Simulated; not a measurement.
# TmPd: what a guessed cell relaxes into

The task: take a trial cell of TmPd to zero force and stress.

Program: an electronic-structure code. Level of theory: DFT PBE, scalar-relativistic, plane waves, PAW; 4f electrons in the core of a trivalent norm-conserving potential. These are calculated values, not measurements.

### 1 The system as given

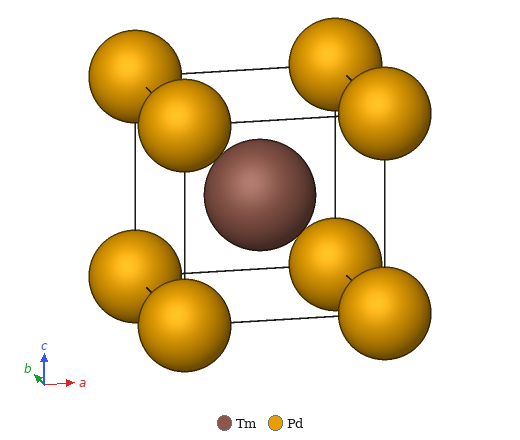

The starting structure, seen slightly off an axis (thulium brown, palladium amber). Atoms on the faces are drawn again on the opposite ones.

As a file:

```xyz
2
Lattice="3.3677 0.0000 0.0000 0.0000 3.3677 0.0000 0.0000 0.0000 3.3677" Properties=species:S:1:pos:R:3 pbc="T T T"
Tm    1.6839    1.6839    1.6839
Pd    0.0000    0.0000    0.0000
```

Recipe of the guess: species swapped into a database cell of YbRu (Pm-3m, No. 221), with Tm on the Yb sites and Pd on the Ru sites. Lengths come from tabulated atomic sizes and are only a guess.

### 2 Probe: one point on a coarse mesh

File input.yaml:

```yaml
crystal:
  lattice:
    - [3.36770461, 0.0, 0.0]
    - [0.0, 3.36770461, 0.0]
    - [0.0, 0.0, 3.36770461]
  atoms:
    - { symbol: Tm, position: [0.5, 0.5, 0.5] }
    - { symbol: Pd, position: [0.0, 0.0, 0.0] }
basis:
  ecutwfc: 690
kpoints:
  mp_grid: { grid: [6, 6, 6] }
hamiltonian:
  xc: pbe
  pseudopotentials:
    kind: paw
    paw: { Tm: "pseudopotentials/pbe/nc/lanthanide_3plus/Tm.nc.paw" }
scf:
  occupations: { method: gaussian, width: 0.1 }
  lower_state_search: "off"
output:
  forces: true
  stress: true
  eigenvalues: true
```

Started as:

```bash
$ dft run input.yaml --threads 1 --pin off --max-ram 2560MiB --backend cpu --events-out ev --progress --plain --runs-dir out
```

The log of the run, cut to the lines that bear on the results:

```text
Warning: RAYON_NUM_THREADS=1 ignored (pool sized by the plan → 1); use --threads N
Tm: read from a norm-conserving record beside PAW files; such a site has no one-centre terms, and under a hybrid no exact exchange with its core (scaled_semilocal), whatever hamiltonian.pseudopotentials.frozen_core_exchange says
[...]
Pseudopotentials: kind: paw
Pseudopotential: Tm, nc, valence charge 11, recommended cutoff 680.284656 eV (normal), <dir>
Pseudopotential: Pd, paw, valence charge 18, recommended cutoff 420 eV (normal), Pd.paw
Functional definition: PBE
[...]
Crystal: 2 atoms, lattice volume = 38.195 Å³
Basis set: ecut = 690 eV, 1575 PW (Γ), exchange–correlation on 60×60×60 points (8 copies of the dense FFT grid, shifted against one another)
Bands: 19, of which v1, the nominal top of the filled ones, is band 15 counted from 1 (14 counted from 0)
Symmetry: 48 space group operations
Space group: Pm-3m (ITA 221), of the structure as read, at distance tolerance 3.4e-5 Å
k-points: 20 of 216
[...]
SCF iter   1: F=—  HF=-8233.779374 eV  |F-HF|=—  |Δ(HF+E_count)|=         —  Δρ=4.20e-1  dr2=1.13e2  ethr=3.10e-3  ⟨swp⟩=4.6  Hψ=1513  notcnv=0
[...]
SCF iter   9: F=-8222.583602 eV  HF=-8222.583602 eV  |F-HF|=1.31e-8  |Δ(HF+E_count)|=   1.33e-7  Δρ=4.36e-6  dr2=1.47e-8  ethr=3.45e-10  ⟨swp⟩=6.8  Hψ=1668  notcnv=0
[...]
SCF converged after 9 iterations
Free energy (F): -8222.583602 eV
[...]
E sigma→0 (E₀):  -8222.581337 eV
Entropy (-TS):   -0.004529 eV (-2.265 meV/atom)
Fermi energy:    16.763151 eV
[...]
--- Forces (eV/Å), atoms counted from 1 ---
  atom   1  Tm     0.00000000     0.00000000     0.00000000
  atom   2  Pd    -0.00000000     0.00000000    -0.00000000
[...]
--- Stress (GPa, compression-positive) ---
        8.856627       0.000000       0.000000
       -0.000000       8.856627       0.000000
        0.000000       0.000000       8.856627
  P = ⅓ Tr σ = 8.8566 GPa (88.566 kbar)
--- Band table (eV; the first three rows and the last of 20) ---
  k-point 0: bands = ["-68.5356", "-35.9742", "-34.2543", "-34.2543", "-34.2543", "-8.6660", "-8.6660", "-8.6660", "9.3710", "11.5897", "11.5897", "13.3902", "13.3902", "13.3902", "18.1099", "18.1099", "22.5550", "22.5550", "22.5550"]
[...]
```

Run time: 3.1 s. Hardware: 1 thread of Intel Xeon at 2.50GHz (Skylake/Cascade Lake), shared host; peak memory 0.32 GiB.

From the probe: pressure 8.9 GPa, largest force 0.00 eV/Å, gap on this mesh none (metal). A guess like this is first relaxed loosely on the coarse mesh.

### 3 A loose first relaxation

input.yaml, as its differences from that of step 2:

```diff
@@ -24 +24,6 @@
   eigenvalues: true
+relax:
+  adjacent_minimum: "off"
+  f_tol: 0.04
+  max_steps: 70
+  cell: { stress_tol: 0.4 }
```

Started as:

```bash
$ dft run input.yaml --threads 1 --pin off --max-ram 2560MiB --backend cpu --events-out ev --progress --plain --runs-dir out
```

The log of the run:

```text
Warning: RAYON_NUM_THREADS=1 ignored (pool sized by the plan → 1); use --threads N
Tm: read from a norm-conserving record beside PAW files; such a site has no one-centre terms, and under a hybrid no exact exchange with its core (scaled_semilocal), whatever hamiltonian.pseudopotentials.frozen_core_exchange says
Engine: dft, x86_64-unknown-linux-gnu
[... 4 set-up lines as earlier in the session ...]
  parameter kappa = 0.804
  parameter beta = 0.06672455060314922
  exchange = pbe_x(kappa = kappa, mu = beta*pi^2/3)
  correlation = pbe_c(beta = beta)
Crystal: 2 atoms, lattice volume = 38.195 Å³
Basis set: ecut = 690 eV, 1575 PW (Γ), exchange–correlation on 60×60×60 points (8 copies of the dense FFT grid, shifted against one another)
Bands: 19, of which v1, the nominal top of the filled ones, is band 15 counted from 1 (14 counted from 0)
[... 2 set-up lines as earlier in the session ...]
k-points: 20 of 216
Non-local potential: Tm, projectors of the file, l = 0: 2, l = 1: 2, l = 2: 2, l = 3: 1
Non-local potential: Pd, projectors of the file, l = 0: 2, l = 1: 2, l = 2: 2, l = 3: 1
PAW form: soft (Blöchl's): semilocal exchange-correlation on the pseudo side does not see the compensation charge
PAW one-centre angular grid: Pd, 590 points (default); XC on 64 Gauss nodes
Initial density: superposition of atomic densities (chi_scale 0.1, normalization cell, long waves kept (reshape's long-wave potential 0.00 eV rms))
Initial wavefunctions: pseudopotential atomic-orbital guess
Functional: x = pbe(κ = 0.804, μ = 0.2195149727645171), c = pbe(β = 0.06672455060314922)
SCF iter   1: F=—  HF=-8233.779374 eV  |F-HF|=—  |Δ(HF+E_count)|=         —  Δρ=4.20e-1  dr2=1.13e2  ethr=3.10e-3  ⟨swp⟩=4.6  Hψ=1513  notcnv=0
preconditioner: auto → none  [insulator: Δε(μ)=0.202 eV  Ē_g=4.841 eV  σ=0.100 eV  W_gap=0.80  n_scr=6 (ndim 8)  ℏωp=21.7 eV  f_vac=0.000  D(μ)=1.22/eV (n_scr^D=6)  ε∞_Penn≈21.0]
SCF iter   2: F=—  HF=-8223.265572 eV  |F-HF|=—  |Δ(HF+E_count)|=    1.05e1  Δρ=8.49e-2  dr2=3.08e0  ethr=3.10e-3  ⟨swp⟩=3.6  Hψ=1047  notcnv=0  defer=3
SCF iter   3: F=—  HF=-8222.665564 eV  |F-HF|=—  |Δ(HF+E_count)|=   6.00e-1  Δρ=3.27e-2  dr2=5.09e-1  ethr=3.10e-3  ⟨swp⟩=2.2  Hψ=795  notcnv=0  defer=8
SCF iter   4: F=—  HF=-8222.596004 eV  |F-HF|=—  |Δ(HF+E_count)|=   6.96e-2  Δρ=1.06e-2  dr2=7.48e-2  ethr=1.76e-3  ⟨swp⟩=2.0  Hψ=435  notcnv=0  defer=7
SCF iter   5: F=—  HF=-8222.584399 eV  |F-HF|=—  |Δ(HF+E_count)|=   1.16e-2  Δρ=2.42e-3  dr2=4.60e-3  ethr=2.58e-4  ⟨swp⟩=1.2  Hψ=465  notcnv=0  defer=6
SCF iter   6: F=—  HF=-8222.583608 eV  |F-HF|=—  |Δ(HF+E_count)|=   7.91e-4  Δρ=2.62e-4  dr2=4.57e-5  ethr=1.59e-5  ⟨swp⟩=1.9  Hψ=480  notcnv=0  defer=6
SCF iter   7: F=—  HF=-8222.583604 eV  |F-HF|=—  |Δ(HF+E_count)|=   4.92e-6  Δρ=1.02e-4  dr2=8.00e-6  ethr=1.58e-7  ⟨swp⟩=1.9  Hψ=465  notcnv=0  defer=6
SCF iter   8: F=—  HF=-8222.583602 eV  |F-HF|=—  |Δ(HF+E_count)|=   1.42e-6  Δρ=3.29e-5  dr2=7.79e-7  ethr=2.76e-8  ⟨swp⟩=1.5  Hψ=399  notcnv=0  defer=6
SCF iter   9: F=-8222.583602 eV  HF=-8222.583602 eV  |F-HF|=1.31e-8  |Δ(HF+E_count)|=   1.33e-7  Δρ=4.36e-6  dr2=1.47e-8  ethr=3.45e-10  ⟨swp⟩=6.8  Hψ=1668  notcnv=0
SCF 1 converged in 9 iterations: F = -8222.583602 eV  dr2 = 1.47e-8
relax step   1: F+E_penalty+E_count = -8222.58360194 eV  Δ(F+E_penalty+E_count) = +0.000e0 eV  max|allowed force component| = 1.962e-29 eV/Å  Δτ_max = 0.0000 Å  P = +8.857 GPa  Ω = 38.195 Å³  (9 SCF iters, dr2 threshold 1.00e-7 eV, accepted)
Crystal: 2 atoms, lattice volume = 44.057 Å³
Basis set: ecut = 690 eV, 1839 PW (Γ), exchange–correlation on 60×60×60 points (8 copies of the dense FFT grid, shifted against one another)
Initial density: handed on by an earlier stage of this run
Initial wavefunctions: those handed on with the density
SCF iter   1: F=—  HF=-8222.812184 eV  |F-HF|=—  |Δ(HF+E_count)|=         —  Δρ=3.72e-2  dr2=1.15e0  ethr=3.10e-3  ⟨swp⟩=5.0  Hψ=1808  notcnv=0
preconditioner: auto → Kerker (q_TF=auto, 2.545 Å⁻¹)  [metal: Δε(μ)=0.037 eV  Ē_g=6.177 eV  σ=0.100 eV  W_gap=0.20  n_scr=18 (ndim 8)  ℏωp=20.2 eV  f_vac=0.000  D(μ)=2.19/eV (n_scr^D=18)]
SCF iter   2: F=—  HF=-8222.610630 eV  |F-HF|=—  |Δ(HF+E_count)|=   2.02e-1  Δρ=1.55e-2  dr2=6.45e-2  ethr=3.10e-3  ⟨swp⟩=2.2  Hψ=686  notcnv=0  defer=5
SCF iter   3: F=—  HF=-8222.597250 eV  |F-HF|=—  |Δ(HF+E_count)|=   1.34e-2  Δρ=6.74e-3  dr2=2.88e-2  ethr=2.22e-4  ⟨swp⟩=2.4  Hψ=599  notcnv=0  defer=5
SCF iter   4: F=—  HF=-8222.590386 eV  |F-HF|=—  |Δ(HF+E_count)|=   6.86e-3  Δρ=3.39e-3  dr2=4.82e-3  ethr=9.93e-5  ⟨swp⟩=1.4  Hψ=391  notcnv=0  defer=5
SCF iter   5: F=—  HF=-8222.588670 eV  |F-HF|=—  |Δ(HF+E_count)|=   1.72e-3  Δρ=7.52e-4  dr2=2.79e-4  ethr=1.66e-5  ⟨swp⟩=2.5  Hψ=608  notcnv=0  defer=5
SCF iter   6: F=—  HF=-8222.588562 eV  |F-HF|=—  |Δ(HF+E_count)|=   1.08e-4  Δρ=9.01e-5  dr2=6.41e-6  ethr=9.63e-7  ⟨swp⟩=2.4  Hψ=622  notcnv=0  defer=5
SCF iter   7: F=—  HF=-8222.588562 eV  |F-HF|=—  |Δ(HF+E_count)|=   4.47e-7  Δρ=8.48e-6  dr2=2.94e-8  ethr=6.90e-10  ⟨swp⟩=5.0  Hψ=1869  notcnv=0
SCF iter   8: F=-8222.588562 eV  HF=-8222.588562 eV  |F-HF|=6.51e-10  |Δ(HF+E_count)|=   4.48e-9  Δρ=1.57e-6  dr2=1.32e-9  ethr=1.01e-10  ⟨swp⟩=2.0  Hψ=1205  notcnv=0
SCF 2 converged in 8 iterations: F = -8222.588562 eV  dr2 = 1.32e-9
relax step   2: F+E_penalty+E_count = -8222.58856216 eV  Δ(F+E_penalty+E_count) = -4.960e-3 eV  max|allowed force component| = 5.300e-31 eV/Å  Δτ_max = 0.0000 Å  P = -6.298 GPa  Ω = 44.057 Å³  energy of the carried Pulay correction = -9.412e-3 eV  (8 SCF iters, dr2 threshold 2.00e-7 eV, accepted)
Crystal: 2 atoms, lattice volume = 41.416 Å³
Basis set: ecut = 690 eV, 1743 PW (Γ), exchange–correlation on 60×60×60 points (8 copies of the dense FFT grid, shifted against one another)
iter 1 solved again at ethr=8.04e-4 eV; its pass at ethr=3.10e-3 eV (dr2=2.33e-1 eV) is discarded
SCF iter   1: F=—  HF=-8222.692165 eV  |F-HF|=—  |Δ(HF+E_count)|=         —  Δρ=1.76e-2  dr2=2.33e-1  ethr=8.04e-4  ⟨swp⟩=1.0  Hψ=2286  notcnv=0
preconditioner: auto → Kerker (q_TF=auto, 2.571 Å⁻¹)  [metal: Δε(μ)=0.026 eV  Ē_g=5.708 eV  σ=0.100 eV  W_gap=0.14  n_scr=18 (ndim 8)  ℏωp=20.8 eV  f_vac=0.000  D(μ)=1.09/eV (n_scr^D=6)]
SCF iter   2: F=—  HF=-8222.656662 eV  |F-HF|=—  |Δ(HF+E_count)|=   3.55e-2  Δρ=7.58e-3  dr2=1.37e-2  ethr=8.04e-4  ⟨swp⟩=2.1  Hψ=585  notcnv=0
preconditioner: auto → Resta (q_TF=auto, 2.571 Å⁻¹)  ε∞=13.4  [insulator: Δε(μ)=0.180 eV  Ē_g=5.913 eV  σ=0.100 eV  W_gap=0.64  n_scr=18 (ndim 8)  ℏωp=20.8 eV  f_vac=0.000  D(μ)=1.41/eV (n_scr^D=6)  ε∞_Penn≈13.4]
SCF iter   3: F=—  HF=-8222.654190 eV  |F-HF|=—  |Δ(HF+E_count)|=   2.47e-3  Δρ=2.80e-3  dr2=3.04e-3  ethr=4.74e-5  ⟨swp⟩=2.7  Hψ=727  notcnv=0
SCF iter   4: F=—  HF=-8222.653370 eV  |F-HF|=—  |Δ(HF+E_count)|=   8.20e-4  Δρ=4.91e-4  dr2=1.14e-4  ethr=1.05e-5  ⟨swp⟩=2.5  Hψ=589  notcnv=0  defer=2
SCF iter   5: F=—  HF=-8222.653340 eV  |F-HF|=—  |Δ(HF+E_count)|=   2.95e-5  Δρ=6.58e-5  dr2=1.45e-6  ethr=3.93e-7  ⟨swp⟩=2.5  Hψ=621  notcnv=0  defer=2
SCF iter   6: F=-8222.653341 eV  HF=-8222.653341 eV  |F-HF|=3.35e-8  |Δ(HF+E_count)|=   3.39e-7  Δρ=9.52e-6  dr2=5.63e-8  ethr=6.90e-10  ⟨swp⟩=5.8  Hψ=1634  notcnv=0
SCF 3 converged in 6 iterations: F = -8222.653341 eV  dr2 = 5.63e-8
relax step   3: F+E_penalty+E_count = -8222.65334068 eV  Δ(F+E_penalty+E_count) = -6.478e-2 eV  max|allowed force component| = 3.616e-30 eV/Å  Δτ_max = 0.0000 Å  P = -0.760 GPa  Ω = 41.416 Å³  energy of the carried Pulay correction = -5.341e-3 eV  (6 SCF iters, dr2 threshold 2.00e-7 eV, accepted)
Crystal: 2 atoms, lattice volume = 41.077 Å³
iter 1 solved again at ethr=1.29e-5 eV; its pass at ethr=3.10e-3 eV (dr2=3.74e-3 eV) is discarded
SCF iter   1: F=—  HF=-8222.655280 eV  |F-HF|=—  |Δ(HF+E_count)|=         —  Δρ=2.28e-3  dr2=3.95e-3  ethr=1.29e-5  ⟨swp⟩=1.1  Hψ=1686  notcnv=0
preconditioner: auto → none  [insulator: Δε(μ)=0.166 eV  Ē_g=5.938 eV  σ=0.100 eV  W_gap=0.57  n_scr=6 (ndim 8)  ℏωp=20.9 eV  f_vac=0.000  D(μ)=1.26/eV (n_scr^D=6)  ε∞_Penn≈13.4]
SCF iter   2: F=—  HF=-8222.654617 eV  |F-HF|=—  |Δ(HF+E_count)|=   6.64e-4  Δρ=4.55e-4  dr2=1.09e-4  ethr=1.29e-5  ⟨swp⟩=1.6  Hψ=436  notcnv=0
SCF iter   3: F=—  HF=-8222.654598 eV  |F-HF|=—  |Δ(HF+E_count)|=   1.86e-5  Δρ=1.38e-4  dr2=6.72e-6  ethr=3.75e-7  ⟨swp⟩=1.8  Hψ=450  notcnv=0
iter 4 did not close the SCF: its close was put off for the readings that it lacked (scf_convergence_deferred on its scf_iter line)
SCF iter   4: F=-8222.654597 eV  HF=-8222.654597 eV  |F-HF|=4.55e-8  |Δ(HF+E_count)|=   9.99e-7  Δρ=1.66e-5  dr2=1.03e-7  ethr=2.32e-8  ⟨swp⟩=2.5  Hψ=687  notcnv=0
iter 5 did not close the SCF: its close was put off for the readings that it lacked (scf_convergence_deferred on its scf_iter line)
SCF iter   5: F=-8222.654597 eV  HF=-8222.654597 eV  |F-HF|=2.42e-9  |Δ(HF+E_count)|=   3.51e-9  Δρ=4.27e-6  dr2=3.84e-9  ethr=3.56e-10  ⟨swp⟩=2.2  Hψ=590  notcnv=0
SCF iter   6: F=-8222.654597 eV  HF=-8222.654597 eV  |F-HF|=1.42e-10  |Δ(HF+E_count)|=   2.82e-9  Δρ=6.08e-7  dr2=1.73e-10  ethr=1.32e-11  ⟨swp⟩=1.8  Hψ=1071  notcnv=0
SCF 4 converged in 6 iterations: F = -8222.654597 eV  dr2 = 1.73e-10
relax step   4: F+E_penalty+E_count = -8222.65459718 eV  Δ(F+E_penalty+E_count) = -1.256e-3 eV  max|allowed force component| = 9.203e-31 eV/Å  Δτ_max = 0.0000 Å  P = +0.086 GPa  Ω = 41.077 Å³  energy of the carried Pulay correction = -4.801e-3 eV  (6 SCF iters, dr2 threshold 2.00e-7 eV, accepted)
Initial wavefunctions: pseudopotential atomic-orbital guess (no wavefunctions were taken with the density)
iter 1 solved again at ethr=6.92e-8 eV; its pass at ethr=3.10e-3 eV (dr2=2.01e-5 eV) is discarded
SCF iter   1: F=—  HF=-8222.661558 eV  |F-HF|=—  |Δ(HF+E_count)|=         —  Δρ=3.84e-4  dr2=3.67e-6  ethr=6.92e-8  ⟨swp⟩=3.0  Hψ=2534  notcnv=0
preconditioner: auto → none  [insulator: Δε(μ)=0.171 eV  Ē_g=5.968 eV  σ=0.100 eV  W_gap=0.58  n_scr=6 (ndim 8)  ℏωp=20.9 eV  f_vac=0.000  D(μ)=1.30/eV (n_scr^D=6)  ε∞_Penn≈13.3]
SCF iter   2: F=—  HF=-8222.661579 eV  |F-HF|=—  |Δ(HF+E_count)|=   2.08e-5  Δρ=1.93e-4  dr2=9.18e-7  ethr=1.26e-8  ⟨swp⟩=2.0  Hψ=448  notcnv=0
SCF iter   3: F=—  HF=-8222.661587 eV  |F-HF|=—  |Δ(HF+E_count)|=   8.21e-6  Δρ=2.82e-6  dr2=1.57e-9  ethr=3.16e-9  ⟨swp⟩=2.0  Hψ=607  notcnv=0
iter 4 did not close the SCF: its close was put off for the readings that it lacked (scf_convergence_deferred on its scf_iter line)
SCF iter   4: F=-8222.661587 eV  HF=-8222.661587 eV  |F-HF|=9.46e-11  |Δ(HF+E_count)|=  3.87e-10  Δρ=8.68e-7  dr2=9.12e-11  ethr=5.43e-12  ⟨swp⟩=2.1  Hψ=665  notcnv=0
iter 5 did not close the SCF: its close was put off for the readings that it lacked (scf_convergence_deferred on its scf_iter line)
SCF iter   5: F=-8222.661587 eV  HF=-8222.661587 eV  |F-HF|=5.46e-12  |Δ(HF+E_count)|=  1.29e-10  Δρ=1.67e-7  dr2=3.18e-12  ethr=1.00e-12  ⟨swp⟩=2.0  Hψ=617  notcnv=0
SCF iter   6: F=-8222.661587 eV  HF=-8222.661587 eV  |F-HF|=0.00e0  |Δ(HF+E_count)|=  7.28e-12  Δρ=3.72e-8  dr2=2.26e-13  ethr=1.00e-12  ⟨swp⟩=2.0  Hψ=923  notcnv=0
SCF 5 converged in 6 iterations: F = -8222.661587 eV  dr2 = 2.26e-13
relax step   5: F+E_penalty+E_count = -8222.66158700 eV  Δ(F+E_penalty+E_count) = -6.990e-3 eV  max|allowed force component| = 2.071e-30 eV/Å  Δτ_max = 0.0000 Å  P = +0.323 GPa  Ω = 41.077 Å³  stress off target by 3.23e-1 GPa  SCF on the basis re-selected at this cell (its energy is not comparable with the rows above)  (6 SCF iters)
basis re-selected at this cell: Δ(F+E_penalty+E_count) = -6.990e-3 eV, ΔP = +0.236 GPa vs the last step (what re-selecting the basis moved, of the pressure what is left beyond the Pulay correction that the steps carried, after the strain that the cell walked since its last selection, with what the two solves' SCF thresholds leave and, on support functions, any second-order correction that the steps lacked; it is no measure of the basis error at this ecutwfc). This SCF's stress stands 3.23e-1 GPa from its target on what of the cell is left free (relax.cell.stress_tol is 4.00e-1 GPa) and its largest allowed force component is 2.07e-30 eV/Å (relax.f_tol is 4.00e-2 eV/Å): within both
SCF converged after 6 iterations
Free energy (F): -8222.661587 eV
Harris-Foulkes:  -8222.661587 eV  (|F-HF|=0.00e0)
Internal energy: -8222.655111 eV  (E = F + TS)
E sigma→0 (E₀):  -8222.658349 eV
Entropy (-TS):   -0.006476 eV (-3.238 meV/atom)
Fermi energy:    15.379598 eV
--- Per-component energies (eV) ---
  E_band       = -333.513601
  E_kinetic    = 827.645799
  E_local      = -2822.021306  (includes V_loc(G=0)·N_el)
  E_nonlocal   = 197.566686
  E_hartree    = 1108.741031
  E_xc         = -487.119406
  E_vxc        = -424.153966  (∫ρ·V_xc dr)
  E_paw        = -3750.184750  (= ΣΔE_a)
  E_vpaw       = -330.032909  (= ΣTr[D̂ρ^β])
  E_aug_tail   = 0.000018  (compensation charges beyond the density's cutoff)
  E_ewald      = -3297.283183
  E_smearing   = -0.006476  (= −TS)
  E_closure    = -0.000000  (closes the sum)
  Σ components = -8222.661587   (vs F -8222.661587, Δ=0.00e0)
--- Forces (eV/Å), atoms counted from 1 ---
  atom   1  Tm     0.00000000     0.00000000     0.00000000
  atom   2  Pd     0.00000000     0.00000000    -0.00000000
  max |Σ_I F_I| component: 4.27e-30 eV/Å
--- Stress (GPa, compression-positive) ---
        0.322510       0.000000      -0.000000
        0.000000       0.322510      -0.000000
       -0.000000      -0.000000       0.322510
  P = ⅓ Tr σ = 0.3225 GPa (3.225 kbar)
--- Band table (eV; the first three rows and the last of 20) ---
  k-point 0: bands = ["-69.6927", "-37.5534", "-35.4085", "-35.4085", "-35.4085", "-10.2360", "-10.2360", "-10.2360", "8.3128", "10.6583", "10.6583", "12.2488", "12.2488", "12.2488", "16.6780", "16.6780", "20.7779", "20.7779", "20.7779"]
  k-point 1: bands = ["-69.6926", "-37.5507", "-35.4110", "-35.4081", "-35.4081", "-10.3290", "-10.2299", "-10.2299", "8.8119", "10.8104", "10.9123", "12.2056", "12.2056", "12.3045", "16.4005", "16.6525", "19.2129", "19.2129", "20.6255"]
  k-point 2: bands = ["-69.6922", "-37.5453", "-35.4161", "-35.4074", "-35.4074", "-10.5103", "-10.2182", "-10.2182", "10.1181", "11.1629", "11.4275", "12.1291", "12.1291", "12.4204", "15.5427", "15.7974", "17.7905", "17.7905", "20.3217"]
  k-point 19: bands = ["-69.6909", "-37.5088", "-35.4213", "-35.4213", "-35.4213", "-10.5107", "-10.5107", "-10.5107", "11.5671", "11.5671", "11.5671", "13.0364", "13.0364", "13.8753", "13.8753", "13.8753", "19.1842", "22.0014", "22.0014"]
--- Relaxed structure (4 steps of the walk, 4 accepted, 1 SCFs on fresh bases) ---
  F+E_penalty+E_count = -8222.66158700 eV   max|allowed force component| = 2.071e-30 eV/Å   (the final SCF, on the basis selected at the relaxed cell)
  cell:  # Å, volume = 41.0774 Å³
    - [3.450386342487155, 1.5969169122210833e-33, -2.8888949165808538e-33]
    - [1.5969169122210833e-33, 3.450386342487155, 0.0]
    - [-2.6321042573292222e-33, 0.0, 3.450386342487155]
  atoms:
    - { symbol: Tm, position: [0.5, 0.5, 0.5] }
    - { symbol: Pd, position: [3.812547253831117e-35, 4.765684067286187e-36, 9.531368134583211e-36] }
```

Wall time 18 s (1 thread of Intel Xeon at 2.50GHz (Skylake/Cascade Lake), shared host); peak memory 0.34 GiB.

The steps of the relaxation:

| step | E - E(step 1) (eV/cell) | largest force component (eV/Å) | pressure (GPa) | volume (Å³) |
| --- | --- | --- | --- | --- |
| 1 | 0.0000 | 0.0000 | 8.86 | 38.19 |
| 2 | -0.0050 | 0.0000 | -6.30 | 44.06 |
| 3 | -0.0697 | 0.0000 | -0.76 | 41.42 |
| 4 | -0.0710 | 0.0000 | 0.09 | 41.08 |
| 5 | -0.0780 | 0.0000 | 0.32 | 41.08 |

Step 1 is the start. Step 5 repeats the geometry before it on a plane-wave basis chosen anew for that cell, so its energy need not be comparable with the rows above.

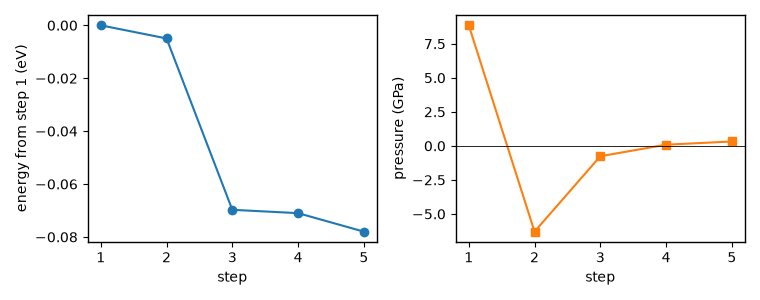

Energy and pressure along the relaxation.

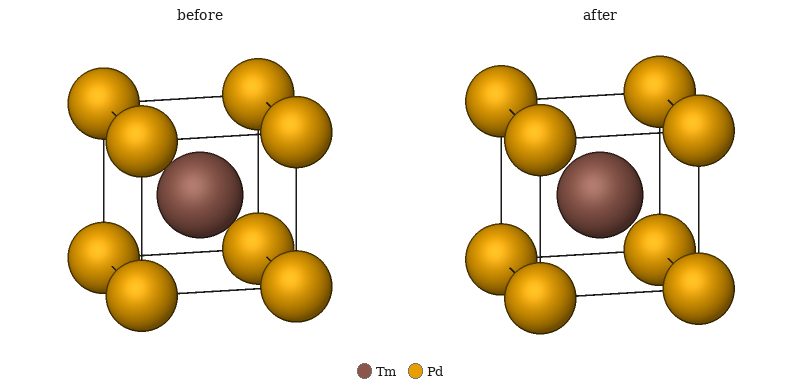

The structure before (left) and after (right) the relaxation, drawn at the same scale.

|  | before | after | change |
| --- | --- | --- | --- |
| a (Å) | 3.368 | 3.450 | +2.5 % |
| b (Å) | 3.368 | 3.450 | +2.5 % |
| c (Å) | 3.368 | 3.450 | +2.5 % |
| volume (Å³/atom) | 19.10 | 20.54 | +7.5 % |
| shortest distance (Å) | 2.917 | 2.988 | +2.5 % |
| space group (0.01 Å) | Pm-3m | Pm-3m | same |

Forces and stress were held to the start's 48 operations: a distortion of lower symmetry was not tested.

[end of part 1 of 2]
